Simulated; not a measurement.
Hf$_{16}$O$_{32}$F: geometry relaxation (part 1 of 3)

The run: geometry relaxation of Hf$_{16}$O$_{32}$F (defect cell, 49 atoms in the cell). Method and program: DFT PBE, scalar-relativistic, plane waves, PAW, spin-polarised.

The structure derives from a Materials Project entry.

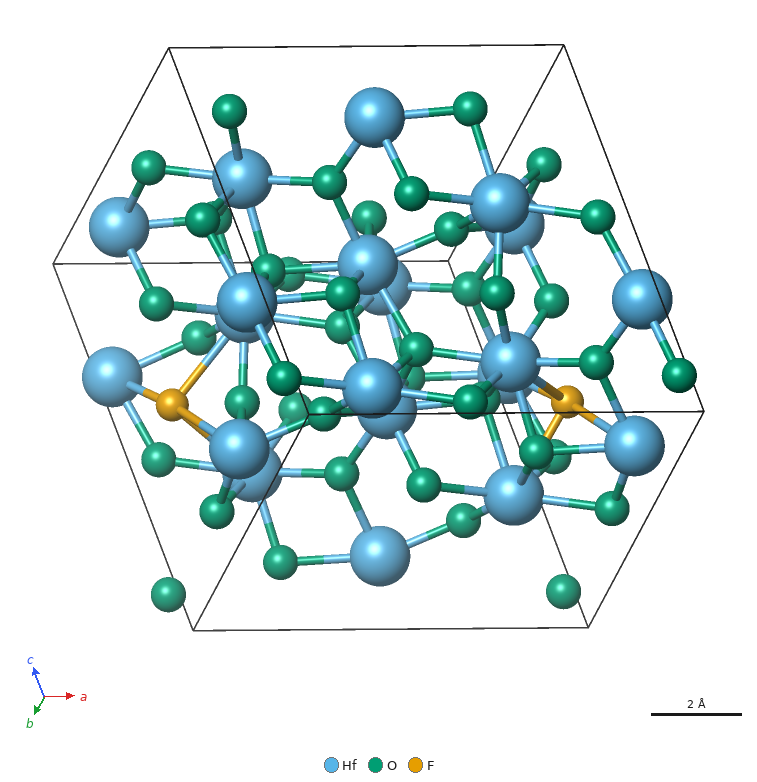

The starting structure (ball-and-stick view of the cell of the calculation, seen at an oblique angle). An atom can appear more than once, as a periodic image.

**The input**
```yaml
crystal:
  lattice:
    - [-5.219463, 5.004764, 5.032685]
    - [5.219463, -5.004764, 5.032685]
    - [5.219463, 5.004764, -5.032685]
  atoms:
    - { symbol: Hf, position: [0.25446, 0.137223, 0.150243] }
    - { symbol: Hf, position: [0.7585252706, 0.6376406936, 0.1490644613] }
    - { symbol: Hf, position: [0.75446, 0.137223, 0.650243] }
    - { symbol: Hf, position: [0.2573637807, 0.6417807691, 0.6518397782] }
    - { symbol: Hf, position: [0.00446, 0.104217, 0.367237] }
    - { symbol: Hf, position: [0.50446, 0.604217, 0.367237] }
    - { symbol: Hf, position: [0.50446, 0.104217, 0.867237] }
    - { symbol: Hf, position: [0.00446, 0.604217, 0.867237] }
    - { symbol: Hf, position: [0.9827254765, 0.3824814754, 0.1315907987] }
    - { symbol: Hf, position: [0.486981, 0.887223, 0.132763] }
    - { symbol: Hf, position: [0.486981, 0.387223, 0.632763] }
    - { symbol: Hf, position: [0.9829737533, 0.8842545535, 0.6239653743] }
    - { symbol: Hf, position: [0.7340844478, 0.3472360197, 0.3418445237] }
    - { symbol: Hf, position: [0.2320515827, 0.8584752377, 0.3476061563] }
    - { symbol: Hf, position: [0.236981, 0.354217, 0.849757] }
    - { symbol: Hf, position: [0.736981, 0.854217, 0.849757] }
    - { symbol: O, position: [0.225311, 0.37357, 0.219614] }
    - { symbol: O, position: [0.725311, 0.87357, 0.219614] }
    - { symbol: O, position: [0.725311, 0.37357, 0.719614] }
    - { symbol: O, position: [0.234615434, 0.8757136547, 0.7231863928] }
    - { symbol: O, position: [0.975311, 0.005697, 0.101741] }
    - { symbol: O, position: [0.475311, 0.505697, 0.101741] }
    - { symbol: O, position: [0.475311, 0.005697, 0.601741] }
    - { symbol: O, position: [0.9727202342, 0.5005813497, 0.5970492205] }
    - { symbol: O, position: [0.476205, 0.11312, 0.097033] }
    - { symbol: O, position: [0.9809553955, 0.6122924913, 0.0962405573] }
    - { symbol: O, position: [0.976205, 0.11312, 0.597033] }
    - { symbol: O, position: [0.476205, 0.61312, 0.597033] }
    - { symbol: O, position: [0.7304851931, 0.3831136332, 0.1178077822] }
    - { symbol: O, position: [0.226205, 0.879172, 0.113084] }
    - { symbol: O, position: [0.226205, 0.379172, 0.613084] }
    - { symbol: O, position: [0.726205, 0.879172, 0.613084] }
    - { symbol: O, position: [0.266088, 0.129172, 0.402967] }
    - { symbol: O, position: [0.7693521728, 0.6287343662, 0.4065387344], spin: 0.5 }
    - { symbol: O, position: [0.766088, 0.129172, 0.902967] }
    - { symbol: O, position: [0.266088, 0.629172, 0.902967] }
    - { symbol: O, position: [0.516088, 0.36312, 0.386916] }
    - { symbol: O, position: [0.0075782916, 0.8585070363, 0.3827633296], spin: 0.5 }
    - { symbol: O, position: [0.016088, 0.36312, 0.886916] }
    - { symbol: O, position: [0.516088, 0.86312, 0.886916] }
    - { symbol: O, position: [0.653956, 0.12357, 0.398259] }
    - { symbol: O, position: [0.154618224, 0.6220742921, 0.3976725128], spin: 0.5 }
    - { symbol: O, position: [0.153956, 0.12357, 0.898259] }
    - { symbol: O, position: [0.653956, 0.62357, 0.898259] }
    - { symbol: O, position: [0.8985849571, 0.2458979134, 0.2793084777] }
    - { symbol: O, position: [0.403956, 0.755697, 0.280386] }
    - { symbol: O, position: [0.403956, 0.255697, 0.780386] }
    - { symbol: O, position: [0.903956, 0.755697, 0.780386] }
    - { symbol: F, position: [-0.0019543273, 0.6661744018, 0.4188665596], spin: 0.5 }
magnetization:
  spin_polarized: true
basis:
  ecutwfc: 420
  fft_grid_basis: typed
kpoints:
  mp_grid: { grid: [2, 2, 2] }
hamiltonian:
  xc: pbe
  pseudopotentials: { kind: paw }
scf:
  occupations: { method: gaussian, width: 0.05 }
output:
  forces: true
  stress: false
  eigenvalues: false
  bader: false
  write_density: false
  volumetric_format: npy
  populations: true
relax:
  adjacent_minimum: "off"
  max_steps: 30
  f_tol: 0.05
```

Run as:
```bash
dft run input.yaml --threads 4 --pin off --max-ram 10240MiB --backend cpu --events-out ev --progress --plain --runs-dir out
```

**Output**
```
settings of this run that can trade accuracy for cost: output.eigenvalues: false. Do not mix this run's numbers with those of runs without the same settings; the input reference describes each key
Engine: dft, x86_64-unknown-linux-gnu
Pseudopotentials: kind: paw
Pseudopotential: Hf, paw, valence charge 26, recommended cutoff 420 eV (normal), Hf.paw
Pseudopotential: O, paw, valence charge 6, recommended cutoff 420 eV (normal), O.paw
Pseudopotential: F, paw, valence charge 7, recommended cutoff 420 eV (normal), F.paw
Functional definition: PBE
  parameter kappa = 0.804
  parameter beta = 0.06672455060314922
  exchange = pbe_x(kappa = kappa, mu = beta*pi^2/3)
  correlation = pbe_c(beta = beta)
Crystal: 49 atoms, lattice volume = 525.859 Å³
Basis set: ecut = 420 eV, 10293 PW (Γ), exchange–correlation on 120×120×120 points (8 copies of the dense FFT grid, shifted against one another)
Bands: 371, of which v1, the nominal top of the filled ones, is band 308 counted from 1 (307 counted from 0)
Symmetry: 1 space group operations
Space group: P1 (ITA 1), of the structure as read, at distance tolerance 8.1e-5 Å
Magnetic group: BNS 1.1 (UNI 1), of the structure as read, at distance tolerance 8.1e-5 Å
k-points: 8
Non-local potential: Hf, projectors of the file, l = 0: 3, l = 1: 2, l = 2: 2, l = 3: 3
Non-local potential: O, projectors of the file, l = 0: 2, l = 1: 2, l = 2: 1
Non-local potential: F, projectors of the file, l = 0: 2, l = 1: 2, l = 2: 1
PAW form: soft (Blöchl's): semilocal exchange-correlation on the pseudo side does not see the compensation charge
PAW one-centre angular grid: Hf, 590 points (default); XC on 64 Gauss nodes
PAW one-centre angular grid: O, 110 points (default); XC on 64 Gauss nodes
PAW one-centre angular grid: F, 110 points (default); XC on 64 Gauss nodes
Initial density: superposition of atomic densities (chi_scale 0.1, normalization cell, long waves kept (reshape's long-wave potential 0.37 eV rms))
Starting moments: Σ|m| = 2 μB on 4 of 49 sites
Initial wavefunctions: pseudopotential atomic-orbital guess
Functional: x = pbe(κ = 0.804, μ = 0.2195149727645171), c = pbe(β = 0.06672455060314922)
SCF iter   1: F=—  HF=-270587.069606 eV  |F-HF|=—  |Δ(HF+E_count)|=         —  Δρ=9.10e-2 (↑9.10e-2 ↓8.33e-2)  dr2=2.54e2  dr2_m=4.19e-1  M=0.585 μB ∫|m|=1.439 μB  β_m=0.30  ethr=3.10e-3  ⟨swp⟩=5.0  Hψ=17630  notcnv=0  defer=395
Mixer restart at iter 1: flushing history
preconditioner: auto → Kerker (q_TF=auto, 2.800 Å⁻¹)  [metal: Δε(μ)=0.003 eV  Ē_g=19.002 eV  σ=0.050 eV  W_gap=0.03  n_scr=196 (ndim 8)  ℏωp=39.1 eV  f_vac=0.000  D(μ)=23.13/eV (n_scr^D=200)]
spin=Collinear: Kerker preconditioning applied to the charge; magnetization (m = ρ↑ − ρ↓) channel mixes plain (no charge-response kernel on spin).
SCF iter   2: F=—  HF=-270591.476605 eV  |F-HF|=—  |Δ(HF+E_count)|=    4.41e0  Δρ=4.28e-2 (↑4.28e-2 ↓3.61e-2)  dr2=6.64e1  dr2_m=3.11e-1  M=0.106 μB ∫|m|=0.744 μB  β_m=0.39  ethr=3.10e-3  ⟨swp⟩=4.0  Hψ=14662  notcnv=0  defer=856
SCF iter   3: F=—  HF=-270582.932465 eV  |F-HF|=—  |Δ(HF+E_count)|=    8.54e0  Δρ=2.26e-2 (↑2.23e-2 ↓2.26e-2)  dr2=1.79e1  dr2_m=2.15e-1  M=0.835 μB ∫|m|=0.925 μB  β_m=0.57  ethr=3.10e-3  ⟨swp⟩=3.6  Hψ=10987  notcnv=0  defer=873
SCF iter   4: F=—  HF=-270584.857148 eV  |F-HF|=—  |Δ(HF+E_count)|=    1.92e0  Δρ=1.07e-2 (↑1.07e-2 ↓7.44e-3)  dr2=2.53e0  dr2_m=9.59e-2  M=1.000 μB ∫|m|=1.072 μB  β_m=0.67  ethr=2.91e-3  ⟨swp⟩=2.9  Hψ=10962  notcnv=0  defer=883
SCF iter   5: F=—  HF=-270585.309386 eV  |F-HF|=—  |Δ(HF+E_count)|=   4.52e-1  Δρ=4.55e-3 (↑4.13e-3 ↓4.55e-3)  dr2=7.06e-1  dr2_m=1.07e-2  M=1.000 μB ∫|m|=1.076 μB  β_m=0.83  ethr=4.11e-4  ⟨swp⟩=3.2  Hψ=11919  notcnv=0  defer=909
SCF iter   6: F=—  HF=-270585.350094 eV  |F-HF|=—  |Δ(HF+E_count)|=   4.07e-2  Δρ=2.10e-3 (↑2.10e-3 ↓2.09e-3)  dr2=2.53e-1  dr2_m=1.33e-3  M=1.000 μB ∫|m|=1.080 μB  β_m=0.68  ethr=1.15e-4  ⟨swp⟩=2.1  Hψ=10757  notcnv=0  defer=909
SCF iter   7: F=—  HF=-270585.235170 eV  |F-HF|=—  |Δ(HF+E_count)|=         —  Δρ=1.29e-3 (↑1.29e-3 ↓1.10e-3)  dr2=1.06e-1  dr2_m=8.97e-4  M=1.000 μB ∫|m|=1.082 μB  β_m=0.68  ethr=4.11e-5  ⟨swp⟩=2.0  Hψ=10883  notcnv=0  defer=909
Mixer restart at iter 7: flushing history
preconditioner: auto → Resta (q_TF=auto, 2.800 Å⁻¹)  ε∞=5.6  [insulator: Δε(μ)=1.269 eV  Ē_g=18.242 eV  σ=0.050 eV  W_gap=1.00  n_scr=196 (ndim 8)  ℏωp=39.1 eV  f_vac=0.035  D(μ)=0.00/eV (n_scr^D=0)  ε∞_Penn≈5.6]
spin=Collinear: Resta preconditioning applied to the charge; magnetization (m = ρ↑ − ρ↓) channel mixes plain (no charge-response kernel on spin).
SCF iter   8: F=—  HF=-270585.227469 eV  |F-HF|=—  |Δ(HF+E_count)|=   7.70e-3  Δρ=7.63e-4 (↑7.63e-4 ↓7.62e-4)  dr2=2.64e-2  dr2_m=1.31e-4  M=1.000 μB ∫|m|=1.082 μB  β_m=0.84  ethr=1.72e-5  ⟨swp⟩=2.2  Hψ=9976  notcnv=0  defer=905
SCF iter   9: F=—  HF=-270585.228655 eV  |F-HF|=—  |Δ(HF+E_count)|=   1.19e-3  Δρ=5.36e-4 (↑5.17e-4 ↓5.36e-4)  dr2=6.52e-3  dr2_m=3.46e-5  M=1.000 μB ∫|m|=1.082 μB  β_m=0.68  ethr=4.29e-6  ⟨swp⟩=2.1  Hψ=11121  notcnv=0  defer=905
SCF iter  10: F=—  HF=-270585.223930 eV  |F-HF|=—  |Δ(HF+E_count)|=   4.72e-3  Δρ=1.79e-4 (↑1.67e-4 ↓1.79e-4)  dr2=5.15e-4  dr2_m=2.37e-5  M=1.000 μB ∫|m|=1.082 μB  β_m=0.77  ethr=1.06e-6  ⟨swp⟩=2.0  Hψ=10815  notcnv=0  defer=905
SCF iter  11: F=—  HF=-270585.224008 eV  |F-HF|=—  |Δ(HF+E_count)|=   7.87e-5  Δρ=8.20e-5 (↑8.20e-5 ↓7.83e-5)  dr2=1.09e-4  dr2_m=3.60e-7  M=1.000 μB ∫|m|=1.082 μB  β_m=0.75  ethr=8.37e-8  ⟨swp⟩=2.0  Hψ=10863  notcnv=0  defer=905
SCF iter  12: F=-270585.224031 eV  HF=-270585.224036 eV  |F-HF|=4.82e-6  |Δ(HF+E_count)|=   2.71e-5  Δρ=3.79e-5 (↑3.31e-5 ↓3.79e-5)  dr2=2.19e-5  dr2_m=5.01e-7  M=1.000 μB ∫|m|=1.082 μB  ethr=1.02e-8  ⟨swp⟩=2.2  Hψ=22186  notcnv=0
SCF 1 converged in 12 iterations: F = -270585.224031 eV  dr2 = 2.19e-5
  greatest PAW one-centre occupation: 0.999 electrons in one spin orbital (limit 2), on the Hf atom at site 12 (counted from 0), in its partial waves of l = 0
relax step   1: F+E_penalty+E_count = -270585.22403073 eV  Δ(F+E_penalty+E_count) = +0.000e0 eV  max|allowed force component| = 6.177e0 eV/Å  Δτ_max = 0.0000 Å  (12 SCF iters, dr2 threshold 6.25e-5 eV, accepted)
Initial density: handed on by an earlier stage of this run
Starting moments: Σ|m| = 2 μB on 4 of 49 sites; this step starts from the density that it was given
Initial wavefunctions: those handed on with the density
iter 1 solved again at ethr=1.03e-4 eV; its pass at ethr=3.10e-3 eV (dr2=6.32e-1 eV) is discarded
SCF iter   1: F=—  HF=-270588.158512 eV  |F-HF|=—  |Δ(HF+E_count)|=         —  Δρ=1.25e-2 (↑7.13e-3 ↓1.25e-2)  dr2=6.28e-1  dr2_m=2.50e-1  M=1.000 μB ∫|m|=1.109 μB  β_m=0.30  ethr=1.03e-4  ⟨swp⟩=1.0  Hψ=20277  notcnv=0  defer=897
preconditioner: auto → Resta (q_TF=auto, 2.800 Å⁻¹)  ε∞=5.6  [insulator: Δε(μ)=1.209 eV  Ē_g=18.212 eV  σ=0.050 eV  W_gap=1.00  n_scr=196 (ndim 8)  ℏωp=39.1 eV  f_vac=0.036  D(μ)=0.00/eV (n_scr^D=0)  ε∞_Penn≈5.6]
spin=Collinear: Resta preconditioning applied to the charge; magnetization (m = ρ↑ − ρ↓) channel mixes plain (no charge-response kernel on spin).
SCF iter   2: F=—  HF=-270588.208362 eV  |F-HF|=—  |Δ(HF+E_count)|=   4.98e-2  Δρ=8.83e-3 (↑5.20e-3 ↓8.83e-3)  dr2=3.12e-1  dr2_m=1.33e-1  M=1.000 μB ∫|m|=1.103 μB  β_m=0.65  ethr=1.02e-4  ⟨swp⟩=2.0  Hψ=9946  notcnv=0  defer=902
SCF iter   3: F=—  HF=-270588.255236 eV  |F-HF|=—  |Δ(HF+E_count)|=   4.69e-2  Δρ=8.75e-4 (↑8.53e-4 ↓8.75e-4)  dr2=1.03e-2  dr2_m=6.87e-4  M=1.000 μB ∫|m|=1.098 μB  β_m=0.67  ethr=5.07e-5  ⟨swp⟩=2.6  Hψ=10484  notcnv=0  defer=902
SCF iter   4: F=—  HF=-270588.255059 eV  |F-HF|=—  |Δ(HF+E_count)|=   1.78e-4  Δρ=4.09e-4 (↑3.44e-4 ↓4.09e-4)  dr2=1.96e-3  dr2_m=8.14e-5  M=1.000 μB ∫|m|=1.099 μB  β_m=0.70  ethr=1.67e-6  ⟨swp⟩=2.0  Hψ=11743  notcnv=0  defer=899
SCF iter   5: F=—  HF=-270588.255462 eV  |F-HF|=—  |Δ(HF+E_count)|=   4.03e-4  Δρ=2.16e-4 (↑1.13e-4 ↓2.16e-4)  dr2=3.06e-4  dr2_m=4.91e-5  M=1.000 μB ∫|m|=1.099 μB  β_m=0.73  ethr=3.19e-7  ⟨swp⟩=2.0  Hψ=10840  notcnv=0  defer=899
SCF iter   6: F=—  HF=-270588.255622 eV  |F-HF|=—  |Δ(HF+E_count)|=   1.60e-4  Δρ=8.71e-5 (↑6.37e-5 ↓8.71e-5)  dr2=5.65e-5  dr2_m=1.19e-5  M=1.000 μB ∫|m|=1.100 μB  β_m=0.78  ethr=4.97e-8  ⟨swp⟩=2.5  Hψ=10848  notcnv=0  defer=899
SCF iter   7: F=-270588.255600 eV  HF=-270588.255624 eV  |F-HF|=2.39e-5  |Δ(HF+E_count)|=   2.74e-6  Δρ=4.18e-5 (↑4.18e-5 ↓3.97e-5)  dr2=2.55e-5  dr2_m=9.72e-8  M=1.000 μB ∫|m|=1.100 μB  ethr=9.18e-9  ⟨swp⟩=2.2  Hψ=19416  notcnv=0
SCF 2 converged in 7 iterations: F = -270588.255600 eV  dr2 = 2.55e-5
  greatest PAW one-centre occupation: 0.999 electrons in one spin orbital (limit 2), on the Hf atom at site 3 (counted from 0), in its partial waves of l = 0
relax step   2: F+E_penalty+E_count = -270588.25560038 eV  Δ(F+E_penalty+E_count) = -3.032e0 eV  max|allowed force component| = 2.446e0 eV/Å  Δτ_max = 0.1960 Å  (7 SCF iters, dr2 threshold 1.00e-4 eV, accepted)
[... from here on the SCF iterations and repeated set-up lines of each step are left out, up to the last step ...]
SCF 3 converged in 7 iterations: F = -270589.142941 eV  dr2 = 2.06e-5
relax step   3: F+E_penalty+E_count = -270589.14294083 eV  Δ(F+E_penalty+E_count) = -8.873e-1 eV  max|allowed force component| = 1.860e0 eV/Å  Δτ_max = 0.2000 Å  (7 SCF iters, dr2 threshold 1.00e-4 eV, accepted)
SCF 4 converged in 7 iterations: F = -270589.512111 eV  dr2 = 1.23e-5
relax step   4: F+E_penalty+E_count = -270589.51211096 eV  Δ(F+E_penalty+E_count) = -3.692e-1 eV  max|allowed force component| = 4.186e-1 eV/Å  Δτ_max = 0.1949 Å  (7 SCF iters, dr2 threshold 1.00e-4 eV, accepted)
SCF 5 converged in 8 iterations: F = -270589.664295 eV  dr2 = 3.24e-6
relax step   5: F+E_penalty+E_count = -270589.66429496 eV  Δ(F+E_penalty+E_count) = -1.522e-1 eV  max|allowed force component| = 3.345e-1 eV/Å  Δτ_max = 0.2000 Å  (8 SCF iters, dr2 threshold 1.10e-5 eV, accepted)
SCF 6 converged in 8 iterations: F = -270589.691149 eV  dr2 = 6.28e-7
relax step   6: F+E_penalty+E_count = -270589.69114949 eV  Δ(F+E_penalty+E_count) = -2.685e-2 eV  max|allowed force component| = 3.014e-1 eV/Å  Δτ_max = 0.1269 Å  (8 SCF iters, dr2 threshold 7.00e-6 eV, accepted)
SCF 7 converged in 6 iterations: F = -270589.726812 eV  dr2 = 1.67e-5
relax step   7: F+E_penalty+E_count = -270589.72681171 eV  Δ(F+E_penalty+E_count) = -3.566e-2 eV  max|allowed force component| = 1.985e-1 eV/Å  Δτ_max = 0.1137 Å  (6 SCF iters, dr2 threshold 5.80e-5 eV, accepted)
SCF 8 converged in 10 iterations: F = -270589.757248 eV  dr2 = 9.09e-7
```

Time and hardware: the run behind this (49 atoms in its input) needed 10 min of wall time on 4 threads of Intel Xeon 6975P-C (Granite Rapids), with a peak memory of 5.1 GiB. The host was shared, so the time is rough. The program was a development build.
